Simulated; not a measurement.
# Formation energies of native defects in Be₃N₂

Native defects in Be₃N₂ (P6₃/mmc): an N vacancy (V_N(1)); a pair of an N vacancy and a Be vacancy (V_N–V_Be); a Be vacancy (V_Be(2)); an N vacancy (V_N(2)). All were run with PBEsol. Each line is the lowest formation energy of one defect, its slope the charge, its dots the transition levels.

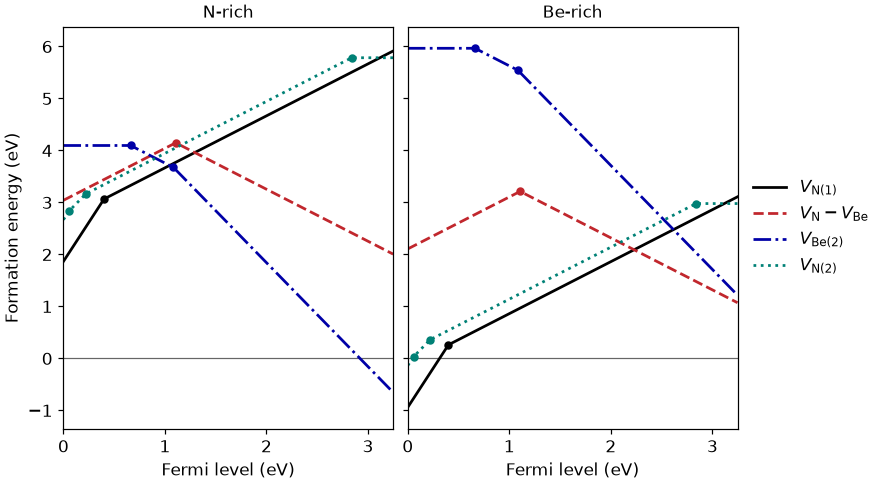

Under N-rich conditions the cheapest of these four at the valence edge is V_N(1) (+3, 1.87 eV) and at the conduction edge V_Be(2) (−2, −0.65 eV). The cheapest positive and the cheapest negative defect cost the same with the Fermi level 1.05 eV above the valence edge; with these defects alone it would settle close to there. Under Be-rich conditions the cheapest of these four at the valence edge is V_N(1) (+3, −0.94 eV) and at the conduction edge V_N–V_Be (−1, 1.07 eV). The cheapest positive and the cheapest negative defect cost the same with the Fermi level 2.23 eV above the valence edge; with these defects alone it would settle close to there. Antisites weren't run.

| defect | charge states | transition levels above the valence edge (eV) |
| --- | --- | --- |
| V_N(1) | +3 to 0 | +3/+1 at 0.40 |
| V_N–V_Be | +1 to −1 | +1/−1 at 1.11 |
| V_Be(2) | +1 to −2 | 0/−1 at 0.66 and −1/−2 at 1.08 |
| V_N(2) | +3 to 0 | +3/+2 at 0.06, +2/+1 at 0.22 and +1/0 at 2.84 |

Charged states carry finite-size corrections of up to 1.05 eV. Levels within about 0.2 eV of a band edge can't be told from shallow ones in a cell of 120 atoms. Where a line runs below zero the crystal would take up the defect until the Fermi level has moved. PBEsol gives a gap of 3.25 eV, probably less than the measured one, and it can misplace deep levels by several tenths of an eV. The host's structure is taken as given; whether Be₃N₂ has it at room conditions isn't tested. Each limit is set by that element alone; where another compound of these elements is stable, the true range is narrower.

Unless a measurement is named, the values are calculated.

Measured cost of this study's runs, whether or not they are used above, on shared hosts:

| run | level | formula | atoms | charge | k-mesh | cutoff | hardware | runs | wall time |
| --- | --- | --- | --- | --- | --- | --- | --- | --- | --- |
| relaxation of atoms | PBEsol, spin-polarised | Be72N47; Be71N47; Be71N48 | 118 to 119 | -1 to +2 | 1×1×1 | 420 eV | 4 threads of Arm Neoverse V1 | 10 | 2.4 to 8.7 min each |
| relaxation of atoms | PBEsol | various | 30 to 119 | -2 to +3 | 1×1×1 to 2×2×1 | 420 eV | 4 threads of Arm Neoverse V1 | 9 | 2.3 s to 8.2 min each |
| SCF and bands | PBEsol | Be3N2 | 10 | 0 | 11×11×3 | 420 eV | 4 threads of Arm Neoverse V1 | 6 | 2.6 to 2.8 s each |
| SCF and fields at the nuclei, from a saved state | PBEsol, spin-polarised | Be72N47; Be71N47; Be71N48 | 118 to 119 | -1 to +2 | 2×2×2 | 420 eV | 4 threads of Arm Neoverse V1 | 10 | 4.1 to 5 min each |
| SCF, from a saved state | PBEsol | Be72N47; Be71N47; Be71N48 | 118 to 119 | -2 to +3 | 2×2×2 | 420 eV | 4 threads of Arm Neoverse V1 | 10 | 1.7 to 2.4 min each |
| SCF, from a saved state | PBEsol, spin-polarised | Be72N47; Be71N47 | 118 to 119 | 0 | 2×2×2 | 420 eV | 4 threads of Arm Neoverse V1 | 8 | 3.8 to 4.6 min each |
| SCF | PBEsol | Be3N2 | 30 | 0 | 4×4×2 | 420 eV | 4 threads of Arm Neoverse V1 | 3 | 3 to 3.4 s each |
| place-levels (post-processing) | PBEsol | Be72N47; Be71N47; Be71N48 | 118 to 119 | 0 | – | – | 4 threads of Arm Neoverse V1 | 3 | 0.69 to 1.1 s each |
| relaxation of atoms | PBEsol, spin-polarised | Be72N47 | 119 | 0 to +2 | 1×1×1 | 420 eV | 4 threads of Arm Neoverse V2 | 2 | 2.6 to 3.9 min each |
| relaxation of atoms | PBEsol | Be72N47; Be3N2 | 30 to 119 | 0 to +3 | 1×1×1 to 2×2×1 | 420 eV | 4 threads of Arm Neoverse V2 | 3 | 2.5 s to 2.8 min each |
| SCF and bands | PBEsol | Be3N2 | 10 | 0 | 11×11×3 | 420 eV | 4 threads of Arm Neoverse V2 | 2 | 2.8 s each |
| SCF and fields at the nuclei, from a saved state | PBEsol, spin-polarised | Be72N47 | 119 | 0 to +2 | 2×2×2 | 420 eV | 4 threads of Arm Neoverse V2 | 2 | 3.9 to 4.8 min each |
| SCF, from a saved state | PBEsol | Be72N47 | 119 | +1 to +3 | 2×2×2 | 420 eV | 4 threads of Arm Neoverse V2 | 2 | 1.9 to 2 min each |
| SCF, from a saved state | PBEsol, spin-polarised | Be72N47 | 119 | 0 | 2×2×2 | 420 eV | 4 threads of Arm Neoverse V2 | 3 | 3.8 to 4.1 min each |
| SCF | PBEsol | Be3N2 | 30 | 0 | 4×4×2 | 420 eV | 4 threads of Arm Neoverse V2 | 1 | 3.5 s |
| place-levels (post-processing) | PBEsol | Be72N47 | 119 | 0 | – | – | 4 threads of Arm Neoverse V2 | 1 | 0.6 s |

Each time is that of one step. Some steps read the files of earlier runs, which need not all be listed here.
